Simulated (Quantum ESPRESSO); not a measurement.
# Run report: Li2SbP, relaxation of cell and atoms (part 1 of 2)

Li2SbP (P-6m2, 4 atoms in the cell), computed with Kohn-Sham DFT of a periodic cell, revPBE with D3, PseudoDojo 0.4.1 SR LDA stringent, no spin polarisation (Quantum ESPRESSO 7.5).

The structure was made by swapping elements on the sites of another compound; it need not be a known phase.

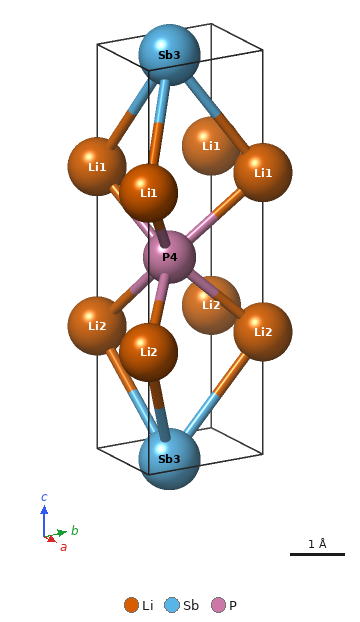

**Figure 1.** The structure (ball-and-stick view of the cell of the calculation, seen slightly off an axis; atoms are numbered from 1 in the order of the input). An atom can appear more than once, as a periodic image.

## The input
```
&CONTROL
  calculation = 'vc-relax'
  prefix = 'pwscf'
  outdir = './tmp'
  pseudo_dir = './pseudo'
  tprnfor = .true.
  tstress = .true.
  disk_io = 'low'
  nstep = 40
  forc_conv_thr = 0.0004
  etot_conv_thr = 1d-05
/
&SYSTEM
  ibrav = 0
  nat = 4
  ntyp = 3
  ecutwfc = 96
  nbnd = 25
  input_dft = 'revpbe'
  occupations = 'smearing'
  smearing = 'mp'
  degauss = 0.01469973
  vdw_corr = 'grimme-d3'
  dftd3_version = 3
/
&ELECTRONS
  conv_thr = 8d-10
  electron_maxstep = 120
  mixing_beta = 0.5
/
&IONS
  ion_dynamics = 'bfgs'
/
&CELL
  cell_dynamics = 'bfgs'
  press = 0
  press_conv_thr = 0.3
/
ATOMIC_SPECIES
Li     6.9400 Li.upf
Sb   121.7600 Sb.upf
P     30.9738 P.upf
CELL_PARAMETERS angstrom
   3.1744357700    0.0000000000    0.0000000000
  -1.5872178800    2.7491420200    0.0000000000
   0.0000000000    0.0000000000    7.6602488500
ATOMIC_POSITIONS crystal
Li     0.0000000000    0.0000000000    0.6970943800
Li     0.0000000000    0.0000000000    0.3029056200
Sb     0.6666666700    0.3333333300    0.0000000000
P      0.6666666700    0.3333333300    0.5000000000
K_POINTS automatic
7 7 3 0 0 0
```

Machine: 1 thread of Intel Xeon (Sapphire Rapids), 16 GiB of memory available, shared host.

Launch command:
```bash
OMP_NUM_THREADS=1 pw.x -in pw.in > pw.out
```

## What the program printed
```
This program is part of the open-source Quantum ESPRESSO suite
     for quantum simulation of materials; please cite
         "P. Giannozzi et al., J. Phys.:Condens. Matter 21 395502 (2009);
         "P. Giannozzi et al., J. Phys.:Condens. Matter 29 465901 (2017);
         "P. Giannozzi et al., J. Chem. Phys. 152 154105 (2020);
          URL
     in publications or presentations arising from this work. More details at

     IMPORTANT: XC functional enforced from input :
     Exchange-correlation= REVPBE
                           (   1   4   4   4   0   0   0)
     Any further DFT definition will be discarded
     Please, verify this is what you really want

     Message from routine setup:
     using ibrav=0 with symmetry is DISCOURAGED, use correct ibrav instead

     G-vector sticks info
     --------------------
     sticks:   dense  smooth     PW     G-vecs:    dense   smooth      PW
     Sum         955     955    265                57337    57337    8641

     Using Slab Decomposition

     bravais-lattice index     =            0
     lattice parameter (alat)  =       5.9988  a.u.
     unit-cell volume          =     451.1315 (a.u.)^3
     number of atoms/cell      =            4
     number of atomic types    =            3
     number of electrons       =        34.00
     number of Kohn-Sham states=           25
     kinetic-energy cutoff     =      96.0000  Ry
     charge density cutoff     =     384.0000  Ry
     scf convergence threshold =      8.0E-10
     mixing beta               =       0.5000
     number of iterations used =            8  plain     mixing
     energy convergence thresh.=      1.0E-05
     force convergence thresh. =      4.0E-04
     press convergence thresh. =      3.0E-01
     Exchange-correlation= REVPBE
                           (   1   4   4   4   0   0   0)
     nstep                     =           40

     celldm(1)=   5.998814  celldm(2)=   0.000000  celldm(3)=   0.000000
     celldm(4)=   0.000000  celldm(5)=   0.000000  celldm(6)=   0.000000

     crystal axes: (cart. coord. in units of alat)
               a(1) = (   1.000000   0.000000   0.000000 )
               a(2) = (  -0.500000   0.866025   0.000000 )
               a(3) = (   0.000000   0.000000   2.413106 )

     reciprocal axes: (cart. coord. in units 2 pi/alat)
               b(1) = (  1.000000  0.577350 -0.000000 )
               b(2) = (  0.000000  1.154701  0.000000 )
               b(3) = (  0.000000 -0.000000  0.414404 )

     PseudoPot. # 1 for Li read from file:
     Li.upf
     Pseudo is Norm-conserving, Zval =  3.0
     Generated using ONCVPSP code by D. R. Hamann
     Using radial grid of 1944 points,  4 beta functions with:
                l(1) =   0
                l(2) =   0
                l(3) =   1
                l(4) =   1

     PseudoPot. # 2 for Sb read from file:
     Sb.upf
     Pseudo is Norm-conserving + core correction, Zval = 23.0
     Generated using ONCVPSP code by D. R. Hamann
     Using radial grid of 1416 points,  6 beta functions with:
                l(1) =   0
                l(2) =   0
                l(3) =   1
                l(4) =   1
                l(5) =   2
                l(6) =   2

     PseudoPot. # 3 for P  read from file:
     P.upf
     Pseudo is Norm-conserving + core correction, Zval =  5.0
     Generated using ONCVPSP code by D. R. Hamann
     Using radial grid of 1298 points,  6 beta functions with:
                l(1) =   0
                l(2) =   0
                l(3) =   1
                l(4) =   1
                l(5) =   2
                l(6) =   2

     atomic species   valence    mass     pseudopotential
     Li                3.00     6.94000     Li( 1.00)
     Sb               23.00   121.76000     Sb( 1.00)
     P                 5.00    30.97380     P ( 1.00)

     12 Sym. Ops. (no inversion) found

   Cartesian axes

     site n.     atom                  positions (alat units)
         1        Li     tau(   1) = (   0.0000000   0.0000000   1.6821624  )
         2        Li     tau(   2) = (   0.0000000   0.0000000   0.7309433  )
         3        Sb     tau(   3) = (   0.5000000   0.2886751   0.0000000  )
         4        P      tau(   4) = (   0.5000000   0.2886751   1.2065528  )

     --------------------------------------------
     DFT-D3 Dispersion Correction (3-body terms):
     --------------------------------------------
       Reference C6 values for interpolation:

         atom   Coordination number   C6
         Li         0.000          2326.89
         Li         0.987           170.64
         P          0.000           383.38
         P          0.995           361.25
         P          2.010           351.11
         P          2.986           303.38
         Sb         0.000           985.88
         Sb         0.975           946.94
         Sb         1.952           896.11
         Sb         2.932           834.76

       Values used:

         atom   Coordination number  R0_AB[au]  C6      C8
         Li         9.730            3.303    170.64  12899.87
         Li         9.730            3.303    170.64  12899.87
         Sb         9.751            3.794    834.76  89580.53
         P          7.659            3.309    303.38  16807.02

         Molecular C6 ( Ry / a.u.^6 ) =      5112.98

     number of k points=    16  Methfessel-Paxton smearing, width (Ry)=  0.0147
                       cart. coord. in units 2pi/alat
        k(    1) = (   0.0000000   0.0000000   0.0000000), wk =   0.0136054
        k(    2) = (   0.0000000   0.0000000   0.1381346), wk =   0.0272109
        k(    3) = (   0.0000000   0.1649572   0.0000000), wk =   0.0816327
        k(    4) = (   0.0000000   0.1649572   0.1381346), wk =   0.1632653
        k(    5) = (   0.0000000   0.3299144   0.0000000), wk =   0.0816327
        k(    6) = (   0.0000000   0.3299144   0.1381346), wk =   0.1632653
        k(    7) = (   0.0000000   0.4948717   0.0000000), wk =   0.0816327
        k(    8) = (   0.0000000   0.4948717   0.1381346), wk =   0.1632653
        k(    9) = (   0.1428571   0.2474358   0.0000000), wk =   0.0816327
        k(   10) = (   0.1428571   0.2474358   0.1381346), wk =   0.1632653
        k(   11) = (   0.1428571   0.4123930   0.0000000), wk =   0.1632653
        k(   12) = (   0.1428571   0.4123930   0.1381346), wk =   0.3265306
        k(   13) = (   0.1428571   0.5773503   0.0000000), wk =   0.0816327
        k(   14) = (   0.1428571   0.5773503   0.1381346), wk =   0.1632653
        k(   15) = (   0.2857143   0.4948717   0.0000000), wk =   0.0816327
        k(   16) = (   0.2857143   0.4948717   0.1381346), wk =   0.1632653

     Dense  grid:    57337 G-vectors     FFT dimensions: (  40,  40,  96)

     Initial potential from superposition of free atoms

     starting charge      33.9901, renormalised to      34.0000
     Starting wfcs are   21 randomized atomic wfcs +    4 random wfcs

     Self-consistent Calculation

     iteration #  1     ecut=    96.00 Ry     beta= 0.50
     Davidson diagonalization with overlap
     ethr =  1.00E-02,  avg # of iterations =  7.0

     total energy              =    -549.09799785 Ry
     estimated scf accuracy    <       1.14295969 Ry

     iteration #  2     ecut=    96.00 Ry     beta= 0.50
     Davidson diagonalization with overlap
     ethr =  3.36E-03,  avg # of iterations =  4.6

     total energy              =    -548.76231970 Ry
     estimated scf accuracy    <      10.59774051 Ry

     iteration #  3     ecut=    96.00 Ry     beta= 0.50
     Davidson diagonalization with overlap
     ethr =  3.36E-03,  avg # of iterations =  3.4

     total energy              =    -549.77681080 Ry
     estimated scf accuracy    <       0.01805799 Ry

     iteration #  4     ecut=    96.00 Ry     beta= 0.50
     Davidson diagonalization with overlap
     ethr =  5.31E-05,  avg # of iterations =  6.5

     total energy              =    -549.77563798 Ry
     estimated scf accuracy    <       0.00702346 Ry

     iteration #  5     ecut=    96.00 Ry     beta= 0.50
     Davidson diagonalization with overlap
     ethr =  2.07E-05,  avg # of iterations =  3.4

     total energy              =    -549.77680907 Ry
     estimated scf accuracy    <       0.00140430 Ry

     iteration #  6     ecut=    96.00 Ry     beta= 0.50
     Davidson diagonalization with overlap
     ethr =  4.13E-06,  avg # of iterations =  1.3

     total energy              =    -549.77689834 Ry
     estimated scf accuracy    <       0.00006702 Ry

     iteration #  7     ecut=    96.00 Ry     beta= 0.50
     Davidson diagonalization with overlap
     ethr =  1.97E-07,  avg # of iterations =  2.3

     total energy              =    -549.77691089 Ry
     estimated scf accuracy    <       0.00000530 Ry

     iteration #  8     ecut=    96.00 Ry     beta= 0.50
     Davidson diagonalization with overlap
     ethr =  1.56E-08,  avg # of iterations =  2.2

     total energy              =    -549.77691187 Ry
     estimated scf accuracy    <       0.00001447 Ry

     iteration #  9     ecut=    96.00 Ry     beta= 0.50
     Davidson diagonalization with overlap
     ethr =  1.56E-08,  avg # of iterations =  1.1

     total energy              =    -549.77691236 Ry
     estimated scf accuracy    <       0.00000102 Ry

     iteration # 10     ecut=    96.00 Ry     beta= 0.50
     Davidson diagonalization with overlap
     ethr =  3.01E-09,  avg # of iterations =  1.6

     total energy              =    -549.77691249 Ry
     estimated scf accuracy    <       0.00000005 Ry

[... 126 further cycles ...]
     iteration #  4     ecut=    96.00 Ry     beta= 0.50
     Davidson diagonalization with overlap
     ethr =  6.60E-05,  avg # of iterations =  5.6

     total energy              =    -549.78845919 Ry
     estimated scf accuracy    <       0.01139555 Ry

     iteration #  5     ecut=    96.00 Ry     beta= 0.50
     Davidson diagonalization with overlap
     ethr =  3.35E-05,  avg # of iterations =  2.9

     total energy              =    -549.78987652 Ry
     estimated scf accuracy    <       0.00880786 Ry

     iteration #  6     ecut=    96.00 Ry     beta= 0.50
     Davidson diagonalization with overlap
     ethr =  2.59E-05,  avg # of iterations =  1.1

     total energy              =    -549.79024621 Ry
     estimated scf accuracy    <       0.00117196 Ry

     iteration #  7     ecut=    96.00 Ry     beta= 0.50
     Davidson diagonalization with overlap
     ethr =  3.45E-06,  avg # of iterations =  3.3

     total energy              =    -549.79028214 Ry
     estimated scf accuracy    <       0.00260933 Ry

     iteration #  8     ecut=    96.00 Ry     beta= 0.50
     Davidson diagonalization with overlap
     ethr =  3.45E-06,  avg # of iterations =  1.4

     total energy              =    -549.79049401 Ry
     estimated scf accuracy    <       0.00028240 Ry

     iteration #  9     ecut=    96.00 Ry     beta= 0.50
     Davidson diagonalization with overlap
     ethr =  8.31E-07,  avg # of iterations =  1.1
```

Run time: the revPBE+D3 cell relaxation behind this (4 atoms in its input) took 10 min (wall time) on one thread of Intel Xeon Platinum 8488C (Sapphire Rapids). The machine was shared with other jobs.
